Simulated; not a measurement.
## The substitutional impurity Zn_Li in LiF (Fm-3m) at charge −1

Aim: the structure, spin and electronic states of Zn_Li in LiF (Fm-3m) with charge −1. The model is a cell of 54 host atoms with 1 Li taken out and 1 Zn put in.

Main program and level: unnamed code; plane-wave PAW DFT, PBEsol; relaxation and single points of a defect supercell at fixed charge in a uniform background.

### Step 1. The structure

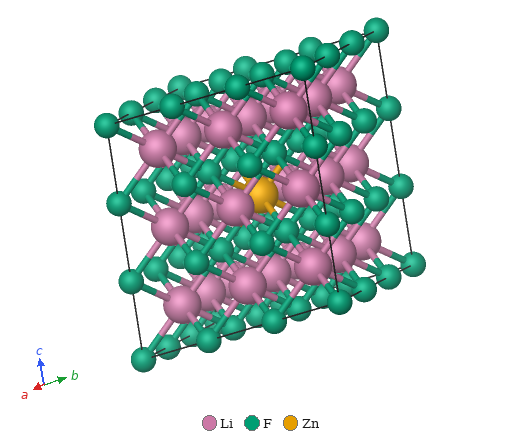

The cell as given, slightly off an axis (lithium pink, fluorine teal, zinc orange). Bonds to atoms that aren't drawn are left out. Some periodic images of atoms are drawn too.

The cell holds 54 atoms: 26 Li, 27 F and 1 Zn. Cell: a = 8.499 Å, b = 8.499 Å, c = 8.499 Å, α = 60.0°, β = 60.0°, γ = 60.0°. It derives from LiF (space group Fm-3m). Nearest the centre at fractional (0.667, 0.667, 0.333): Zn51 at 0.00 Å, F28 at 2.00 Å, F34 at 2.00 Å, F32 at 2.00 Å, F44 at 2.00 Å, F46 at 2.00 Å, F50 at 2.00 Å, Li13 at 2.83 Å. The cell carries charge −1.

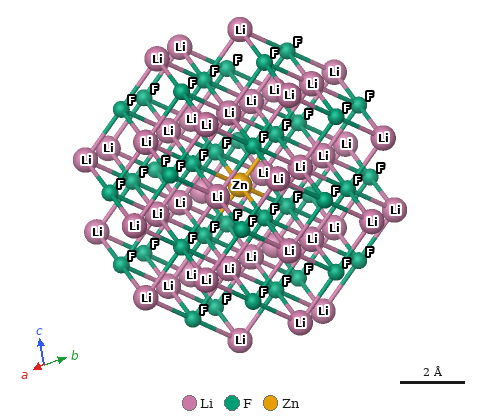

The atoms within 5 Å of the centre.

Known beforehand: the electronic dielectric constant, 2.09, and the static one, 9.46, from a response run on this crystal (DFPT, PBEsol) at that run's own cell.

The cell's shortest repeat is 8.5 Å.

### Step 2. Geometry, PBEsol

Random displacements of about 0.05 Å break the site symmetry at the start, so that the relaxation can reach a distorted minimum if there is one. Forces are taken at one point at (¼, ¼, ¼). The cell holds 1 electron more than the neutral one, with a uniform background that keeps it neutral on the whole.

Input file qm1.relax/input.yaml:

```yaml
crystal:
  lattice:
    - [0.0, 6.00988155, 6.00988155]
    - [6.00988155, 0.0, 6.00988155]
    - [6.00988155, 6.00988155, 0.0]
  atoms:
    - { symbol: Li, position: [0.0, 0.0, 0.0] }
    - { symbol: F, position: [0.16666667, 0.16666667, 0.16666667] }
    - { symbol: Li, position: [0.0, 0.0, 0.33333333] }
    - { symbol: F, position: [0.16666667, 0.16666667, 0.5] }
    - { symbol: Li, position: [0.0, 0.0, 0.66666667] }
    - { symbol: F, position: [0.16666667, 0.16666667, 0.83333333] }
    - { symbol: Li, position: [0.0, 0.33333333, 0.0] }
    - { symbol: F, position: [0.16666667, 0.5, 0.16666667] }
    - { symbol: Li, position: [0.0, 0.33333333, 0.33333333] }
    - { symbol: F, position: [0.16666667, 0.5, 0.5] }
    - { symbol: Li, position: [0.0, 0.33333333, 0.66666667] }
    - { symbol: F, position: [0.16666667, 0.5, 0.83333333] }
    - { symbol: Li, position: [0.0, 0.66666667, 0.0] }
    - { symbol: F, position: [0.16666667, 0.83333333, 0.16666667] }
    - { symbol: Li, position: [0.0, 0.66666667, 0.33333333] }
    - { symbol: F, position: [0.16666667, 0.83333333, 0.5] }
    - { symbol: Li, position: [0.0, 0.66666667, 0.66666667] }
    - { symbol: F, position: [0.16666667, 0.83333333, 0.83333333] }
    - { symbol: Li, position: [0.33333333, 0.0, 0.0] }
    - { symbol: F, position: [0.5, 0.16666667, 0.16666667] }
    - { symbol: Li, position: [0.33333333, 0.0, 0.33333333] }
    - { symbol: F, position: [0.5, 0.16666667, 0.5] }
    - { symbol: Li, position: [0.33333333, 0.0, 0.66666667] }
    - { symbol: F, position: [0.5, 0.16666667, 0.83333333] }
    - { symbol: Li, position: [0.33333333, 0.33333333, 0.0] }
    - { symbol: F, position: [0.5, 0.5, 0.16666667] }
    - { symbol: Li, position: [0.33333333, 0.33333333, 0.33333333] }
    - { symbol: F, position: [0.5, 0.5, 0.5] }
    - { symbol: Li, position: [0.33333333, 0.33333333, 0.66666667] }
    - { symbol: F, position: [0.5, 0.5, 0.83333333] }
    - { symbol: Li, position: [0.33333333, 0.66666667, 0.0] }
    - { symbol: F, position: [0.5, 0.83333333, 0.16666667] }
    - { symbol: Li, position: [0.33333333, 0.66666667, 0.33333333] }
    - { symbol: F, position: [0.5, 0.83333333, 0.5] }
    - { symbol: Li, position: [0.33333333, 0.66666667, 0.66666667] }
    - { symbol: F, position: [0.5, 0.83333333, 0.83333333] }
    - { symbol: Li, position: [0.66666667, 0.0, 0.0] }
    - { symbol: F, position: [0.83333333, 0.16666667, 0.16666667] }
    - { symbol: Li, position: [0.66666667, 0.0, 0.33333333] }
    - { symbol: F, position: [0.83333333, 0.16666667, 0.5] }
    - { symbol: Li, position: [0.66666667, 0.0, 0.66666667] }
    - { symbol: F, position: [0.83333333, 0.16666667, 0.83333333] }
    - { symbol: Li, position: [0.66666667, 0.33333333, 0.0] }
    - { symbol: F, position: [0.83333333, 0.5, 0.16666667] }
    - { symbol: Li, position: [0.66666667, 0.33333333, 0.33333333] }
    - { symbol: F, position: [0.83333333, 0.5, 0.5] }
    - { symbol: Li, position: [0.66666667, 0.33333333, 0.66666667] }
    - { symbol: F, position: [0.83333333, 0.5, 0.83333333] }
    - { symbol: Li, position: [0.66666667, 0.66666667, 0.0] }
    - { symbol: F, position: [0.83333333, 0.83333333, 0.16666667] }
    - { symbol: Zn, position: [0.66666667, 0.66666667, 0.33333333] }
    - { symbol: F, position: [0.83333333, 0.83333333, 0.5] }
    - { symbol: Li, position: [0.66666667, 0.66666667, 0.66666667] }
    - { symbol: F, position: [0.83333333, 0.83333333, 0.83333333] }
  host:
    repeats: [3, 3, 3]
    atoms:
      - { symbol: Li, position: [0.0, 0.0, 0.0] }
      - { symbol: F, position: [0.5, 0.5, 0.5] }
total_charge: -1
basis:
  ecutwfc: 420
  xc_grid: 2
hamiltonian:
  xc: pbesol
  pseudopotentials: { kind: paw, paw: { folder: soft_1 }, xc_functional: pbe }
kpoints:
  mp_grid: { grid: [1, 1, 1], shift: [0.25, 0.25, 0.25] }
scf:
  occupations: { method: fixed }
  max_iter: 60
output:
  forces: true
  charged_corrections:
    epsilon: 2.09
    static_epsilon: 9.46
    defect_position: [0.666667, 0.666667, 0.333333]
relax:
  f_tol: 0.02
  max_steps: 80
  random_displacement: { amplitude: 0.05, seed: 1926 }
checkpoint:
  write: "../qm1.relax.run"
  compress: false
  write_wavefunctions: true
  write_every: 100000
```

Launch:

```sh
dft run input.yaml --threads 4 --pin off --max-ram 7536MiB --backend cpu --events-out ev --progress --plain --runs-dir out
```

Numbers of over 12 decimals in the logs are rounded to 6 here.

The log of the run:

```text
[... repeated set-up lines and file paths are left out, and long positions are rounded to six places ...]
Engine: dft, aarch64-unknown-linux-gnu
Pseudopotentials: kind: paw
Pseudopotential: Li, paw, valence charge 3, recommended cutoff 420 eV (normal), soft_1/Li.paw
Pseudopotential: F, paw, valence charge 7, recommended cutoff 420 eV (normal), soft_1/F.paw
Pseudopotential: Zn, paw, valence charge 12, recommended cutoff 420 eV (normal), soft_1/Zn.paw
Functional definition: PBEsol
  exchange = pbesol_x
  correlation = pbesol_c
Crystal: 54 atoms, lattice volume = 434.138 Å³
Basis set: ecut = 420 eV, 8441 PW (Γ), exchange–correlation on 120×120×120 points (8 copies of the dense FFT grid, shifted against one another)
Bands: 194, of which v1, the nominal top of the filled ones, is band 140 counted from 1 (139 counted from 0)
Symmetry: 1 space group operations
k-points: 1
Non-local potential: Li, projectors of the file, l = 0: 3, l = 1: 2, l = 2: 1
Non-local potential: F, projectors of the file, l = 0: 2, l = 1: 2, l = 2: 1
Non-local potential: Zn, projectors of the file, l = 0: 2, l = 1: 2, l = 2: 3, l = 3: 1
PAW form: soft (Blöchl's): semilocal exchange-correlation on the pseudo side does not see the compensation charge
PAW frozen core: F, regenerated for the run's functional, and the local potential with it (the file was generated under x = pbe(κ = 0.804, μ = 0.219515), c = pbe(β = 0.066725))
PAW frozen core: Zn, regenerated for the run's functional, and the local potential with it (the file was generated under x = pbe(κ = 0.804, μ = 0.219515), c = pbe(β = 0.066725))
PAW one-centre angular grid: Li, 110 points (default); XC on 64 Gauss nodes
PAW one-centre angular grid: F, 110 points (default); XC on 64 Gauss nodes
PAW one-centre angular grid: Zn, 590 points (default); XC on 64 Gauss nodes
Initial density: superposition of atomic densities (chi_scale 0.1, normalization cell, long waves kept (reshape's long-wave potential 0.57 eV rms))
Initial wavefunctions: pseudopotential atomic-orbital guess
Functional: x = pbesol(κ = 0.804, μ = 0.123457), c = pbesol(β = 0.046)
SCF iter   1: F=—  HF=-30247.961447 eV  |F-HF|=—  |Δ(HF+E_count)|=         —  Δρ=1.08e-1  dr2=3.99e1  ethr=3.10e-3  ⟨swp⟩=5.0  Hψ=704  notcnv=0  defer=48
preconditioner: auto → Resta (q_TF=auto, 2.536 Å⁻¹)  ε∞=2.9  [insulator: Δε(μ)=2.953 eV  Ē_g=19.734 eV  n_scr=112 (ndim 8)  ℏωp=26.9 eV  f_vac=0.000  ε∞_Penn≈2.9]
SCF iter   2: F=—  HF=-30238.217158 eV  |F-HF|=—  |Δ(HF+E_count)|=    9.74e0  Δρ=3.41e-2  dr2=3.31e0  ethr=3.10e-3  ⟨swp⟩=3.0  Hψ=388  notcnv=0  defer=46
SCF iter   3: F=—  HF=-30237.963381 eV  |F-HF|=—  |Δ(HF+E_count)|=   2.54e-1  Δρ=1.83e-2  dr2=9.92e-1  ethr=1.18e-3  ⟨swp⟩=2.0  Hψ=293  notcnv=0  defer=50
SCF iter   4: F=—  HF=-30238.172587 eV  |F-HF|=—  |Δ(HF+E_count)|=   2.09e-1  Δρ=8.93e-3  dr2=1.97e-1  ethr=3.54e-4  ⟨swp⟩=3.0  Hψ=292  notcnv=0  defer=52
SCF iter   5: F=—  HF=-30238.192933 eV  |F-HF|=—  |Δ(HF+E_count)|=   2.03e-2  Δρ=4.88e-3  dr2=6.63e-2  ethr=7.05e-5  ⟨swp⟩=3.0  Hψ=292  notcnv=0  defer=52
SCF iter   6: F=—  HF=-30238.173008 eV  |F-HF|=—  |Δ(HF+E_count)|=   1.99e-2  Δρ=9.24e-4  dr2=3.27e-3  ethr=2.37e-5  ⟨swp⟩=3.0  Hψ=240  notcnv=0  defer=52
SCF iter   7: F=—  HF=-30238.173560 eV  |F-HF|=—  |Δ(HF+E_count)|=   5.52e-4  Δρ=2.48e-4  dr2=1.90e-4  ethr=1.17e-6  ⟨swp⟩=2.0  Hψ=237  notcnv=0  defer=52
SCF iter   8: F=—  HF=-30238.173648 eV  |F-HF|=—  |Δ(HF+E_count)|=   8.76e-5  Δρ=1.89e-4  dr2=8.66e-5  ethr=6.80e-8  ⟨swp⟩=2.0  Hψ=261  notcnv=0  defer=52
SCF iter   9: F=—  HF=-30238.173646 eV  |F-HF|=—  |Δ(HF+E_count)|=   1.24e-6  Δρ=7.40e-5  dr2=2.16e-5  ethr=3.09e-8  ⟨swp⟩=2.0  Hψ=261  notcnv=0  defer=52
SCF iter  10: F=-30238.173642 eV  HF=-30238.173642 eV  |F-HF|=4.40e-8  |Δ(HF+E_count)|=   4.65e-6  Δρ=8.03e-6  dr2=2.17e-7  ethr=3.57e-9  ⟨swp⟩=4.0  Hψ=533  notcnv=0
SCF 1 converged in 10 iterations: F = -30238.173642 eV  dr2 = 2.17e-7
  greatest PAW one-centre occupation: 1.000 electrons in one spin orbital (limit 2), on the Li atom at site 36 (counted from 0), in its partial waves of l = 0
relax step   1: F+E_penalty+E_count = -30238.17364188 eV  Δ(F+E_penalty+E_count) = +0.000e0 eV  max|allowed force component| = 3.143e0 eV/Å  Δτ_max = 0.0000 Å  (10 SCF iters, dr2 threshold 1.00e-5 eV, accepted)
[... the SCF cycles and remarks between the steps are left out from here to the last step ...]
relax step   2: F+E_penalty+E_count = -30239.72884255 eV  Δ(F+E_penalty+E_count) = -1.555e0 eV  max|allowed force component| = 2.685e0 eV/Å  Δτ_max = 0.1102 Å  (7 SCF iters, dr2 threshold 1.00e-4 eV, accepted)
relax step   3: F+E_penalty+E_count = -30241.57532002 eV  Δ(F+E_penalty+E_count) = -1.846e0 eV  max|allowed force component| = 7.173e-1 eV/Å  Δτ_max = 0.1976 Å  (7 SCF iters, dr2 threshold 1.00e-4 eV, accepted)
relax step   4: F+E_penalty+E_count = -30241.73749603 eV  Δ(F+E_penalty+E_count) = -1.622e-1 eV  max|allowed force component| = 9.853e-2 eV/Å  Δτ_max = 0.0775 Å  (6 SCF iters, dr2 threshold 3.67e-5 eV, accepted)
relax step   5: F+E_penalty+E_count = -30241.73969021 eV  Δ(F+E_penalty+E_count) = -2.194e-3 eV  max|allowed force component| = 1.631e-2 eV/Å  Δτ_max = 0.0069 Å  (5 SCF iters, dr2 threshold 6.07e-7 eV, accepted)
iter 1 solved again at ethr=6.76e-11 eV; its pass at ethr=3.10e-3 eV (dr2=1.89e-7 eV) is discarded
SCF iter   1: F=—  HF=-30241.740008 eV  |F-HF|=—  |Δ(HF+E_count)|=         —  Δρ=8.29e-6  dr2=1.89e-7  ethr=6.76e-11  ⟨swp⟩=1.0  Hψ=467  notcnv=0  defer=50
SCF iter   2: F=—  HF=-30241.739690 eV  |F-HF|=—  |Δ(HF+E_count)|=   3.18e-4  Δρ=4.45e-6  dr2=7.20e-8  ethr=3.57e-11  ⟨swp⟩=2.0  Hψ=484  notcnv=0
SCF iter   3: F=-30241.739690 eV  HF=-30241.739690 eV  |F-HF|=1.97e-8  |Δ(HF+E_count)|=   1.44e-8  Δρ=2.72e-6  dr2=2.05e-8  ethr=2.57e-11  ⟨swp⟩=2.0  Hψ=566  notcnv=0
SCF 6 converged in 3 iterations: F = -30241.739690 eV  dr2 = 2.05e-8
relax step   6: F+E_penalty+E_count = -30241.73969023 eV  Δ(F+E_penalty+E_count) = -2.522e-8 eV  max|allowed force component| = 1.638e-2 eV/Å  Δτ_max = 0.0000 Å  (3 SCF iters, accepted)
NSCF: frozen V_eff on 1 k-points
the band table was solved once a step of the walk had ended and its energy, with any forces and stress, was formed, with the checks that follow a solve (938 applications of the Hamiltonian). They found nothing against the state; [...]
SCF converged after 3 iterations
Free energy (F): -30241.739690 eV
Harris-Foulkes:  -30241.739690 eV  (|F-HF|=1.97e-8)
Internal energy: -30241.739690 eV  (E = F + TS)
E sigma→0 (E₀):  -30241.739690 eV
Fermi energy:    6.988222 eV
--- Per-component energies (eV) ---
  E_band       = -2964.849174
  E_kinetic    = 5980.152020
  E_local      = -19141.095880  (includes V_loc(G=0)·N_el)
  E_nonlocal   = 2684.796785
  E_hartree    = 6688.387938
  E_xc         = -2397.427485
  E_vxc        = -3048.336632  (∫ρ·V_xc dr)
  E_paw        = -7803.390972  (= ΣΔE_a)
  E_vpaw       = -2817.156080  (= ΣTr[D̂ρ^β])
  E_aug_tail   = 0.026175  (compensation charges beyond the density's cutoff)
  E_ewald      = -16255.131580
  E_core_change = 1.943308  (= ΣΔE_core)
  E_smearing   = -0.000000  (= −TS)
  E_closure    = -0.000000  (closes the sum)
  E_deformation_potential = -15.946841  (in the stress; not in F)
  Σ components = -30241.739690   (vs F -30241.739690, Δ=0.00e0)
--- Forces (eV/Å), atoms counted from 1 ---
  atom   1  Li     0.00487381     0.00375181    -0.00269881
  atom   2  F     -0.00415207     0.00218778     0.00490522
  [... 25 atoms left out ...]
  atom  28  F     -0.00847975     0.00027910     0.00877399
  [... 3 atoms left out ...]
  atom  32  F     -0.01083059     0.00410150    -0.01455515
  [... 1 atom left out ...]
  atom  34  F     -0.00688981     0.00247952    -0.01372269
  atom  35  Li     0.00891693    -0.00371645     0.00269453
  [... 8 atoms left out ...]
  atom  44  F      0.01160417     0.00426999    -0.01506002
  [... 1 atom left out ...]
  atom  46  F     -0.00430026    -0.00827969    -0.00221383
  atom  47  Li    -0.00028014    -0.00269002    -0.00152890
  [... 2 atoms left out ...]
  atom  50  F     -0.00385390     0.00377244     0.00274026
  atom  51  Zn     0.00747044    -0.00260256     0.01637776
  [... 1 atom left out ...]
  atom  53  Li     0.00112606    -0.00062031     0.00083483
  [... 1 atom left out ...]
  max |Σ_I F_I| component: 6.80e-6 eV/Å
--- Charged-cell corrections in eV (Makov–Payne, q = -1.000 e, ε = 9.460) ---
  F (periodic)     = -30241.739690  (uncorrected; the corrections below are reported, never added to it)
  E_corr1          = +0.290309  (monopole, q²α_M/2εL)
  F Makov-Payne    = -30241.449381  (F + E_corr1; no measured alignment; for a localised charge, not one spread in a band: unchecked)
  no potential alignment in this run, which stands beside a crystal: run the host's input off dft write-host-input, and read the two finished runs by dft place-levels (neither reads a slab, a wire or a sheet, whose cell leaves a vacuum)
--- Band table (eV) ---
  k-point 0: bands = ["-38.9938", "-38.9861", "-38.9688", "-38.9686", [... 186 left out ...] "18.8478", "18.9854", "19.4410", "19.4927"]
--- Relaxed structure (6 steps of the walk, 6 accepted, 0 SCFs on fresh bases) ---
  F+E_penalty+E_count = -30241.73969023 eV   max|allowed force component| = 1.638e-2 eV/Å
  atoms:
    - { symbol: Li, position: [0.005638, 0.005091, -0.005149] }
    - { symbol: F, position: [0.166181, 0.166032, 0.167339] }
    [... 25 atoms left out ...]
    - { symbol: F, position: [0.471264, 0.471899, 0.529096] }
    [... 3 atoms left out ...]
    - { symbol: F, position: [0.473011, 0.861170, 0.140072] }
    [... 1 atom left out ...]
    - { symbol: F, position: [0.473881, 0.860653, 0.526770] }
    - { symbol: Li, position: [0.334660, 0.665341, 0.666246] }
    [... 8 atoms left out ...]
    - { symbol: F, position: [0.861363, 0.472848, 0.138672] }
    [... 1 atom left out ...]
    - { symbol: F, position: [0.860754, 0.473006, 0.528138] }
    - { symbol: Li, position: [0.666515, 0.333838, 0.666515] }
    [... 2 atoms left out ...]
    - { symbol: F, position: [0.859157, 0.859791, 0.141309] }
    - { symbol: Zn, position: [0.666222, 0.664005, 0.334943] }
    [... 1 atom left out ...]
    - { symbol: Li, position: [0.666783, 0.666097, 0.665831] }
    [... 1 atom left out ...]
```

It took 23 s on 4 threads of Arm Neoverse V1, shared host; peak memory 0.84 GiB; 83 s of CPU time.

Relaxation path:

| step | energy less that of the first step (eV) | largest force component (eV/Å) |
| --- | --- | --- |
| 1 | 0.0000 | 3.1427 |
| 2 | -1.5552 | 2.6846 |
| 3 | -3.4017 | 0.7173 |
| 4 | -3.5639 | 0.0985 |
| 5 | -3.5660 | 0.0163 |
| 6 | -3.5660 | 0.0164 |

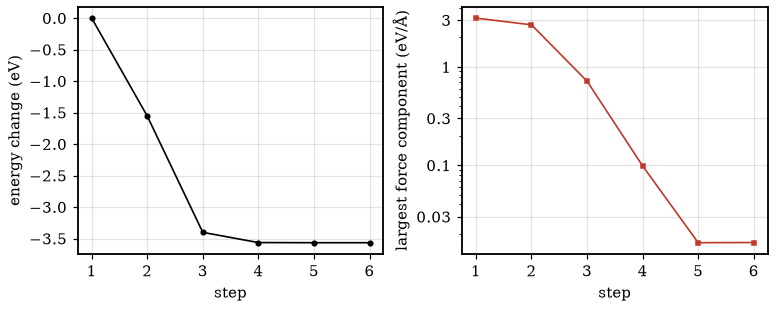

Energy and largest force along the relaxation.

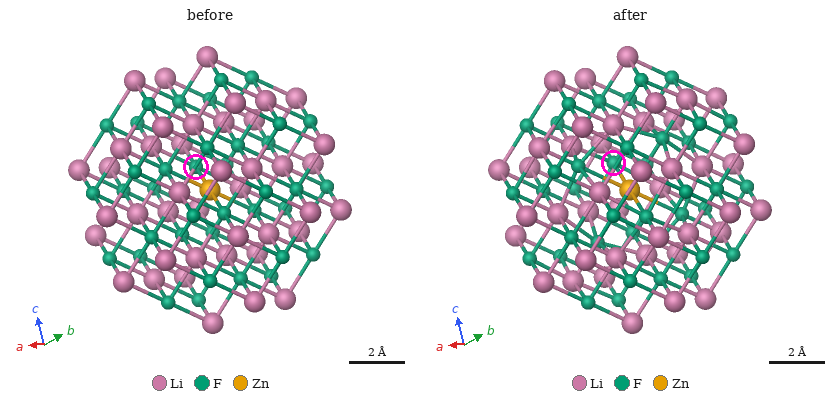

Before and after: the atoms that start within 5 Å of the centre. F28, which moves most, is ringed if it is among them.

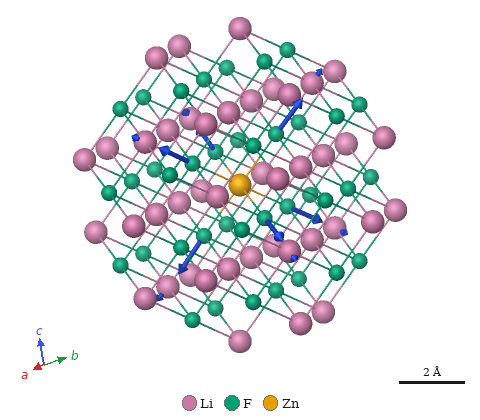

Displacements in the relaxation from the typed sites near the centre, exaggerated, the mean shift taken out; the longest in the cell stands for 0.34 Å.

The atoms that moved most (Å, from the sites as typed, ahead of the random displacement, the mean shift of all atoms taken out):

| atom | dx | dy | dz | length |
| --- | --- | --- | --- | --- |
| F28 | 0.005 | -0.002 | -0.337 | 0.337 |
| F44 | -0.333 | -0.004 | 0.010 | 0.333 |
| F46 | 0.006 | 0.330 | 0.007 | 0.330 |
| F32 | 0.006 | -0.326 | 0.010 | 0.326 |
| F34 | 0.324 | 0.000 | 0.012 | 0.324 |
| F50 | 0.005 | -0.001 | 0.319 | 0.319 |
| Li29 | -0.003 | -0.004 | -0.081 | 0.082 |
| Li7 | -0.078 | 0.001 | -0.003 | 0.078 |

The largest force component ends at 0.0164 eV/Å, within the tolerance of 0.02 eV/Å. The energy fell by 3.57 eV, counted from the randomly displaced start.

Neighbours of Zn51 at the end:

| atom | distance (Å) |
| --- | --- |
| F28 | 2.326 |
| F44 | 2.329 |
| F46 | 2.330 |
| F32 | 2.332 |
| F34 | 2.335 |
| F50 | 2.336 |
| Li45 | 2.804 |
| Li33 | 2.812 |
| Li47 | 2.812 |
| Li9 | 2.816 |
| Li35 | 2.817 |
| Li49 | 2.818 |
| Li53 | 2.824 |
| Li15 | 2.829 |
| Li13 | 2.829 |
| Li21 | 2.829 |

[end of part 1 of 2]

[Logs are printed without paths, hosts, clocks, repeated set-up lines and the standing remarks that a program may print on its own settings, such as how far it seeks lower states.]

[Hosts, paths, dates, database ids (printed as entryN), source tags and the programs' standing remarks are cut or masked in the printed files.]

[A defect's name tells the site on which it was built; relaxed atoms can leave that site.]

[For some hosts the program warned that the k-mesh of the response run may be too coarse for force constants and the static dielectric constant; such warnings are not shown here.]
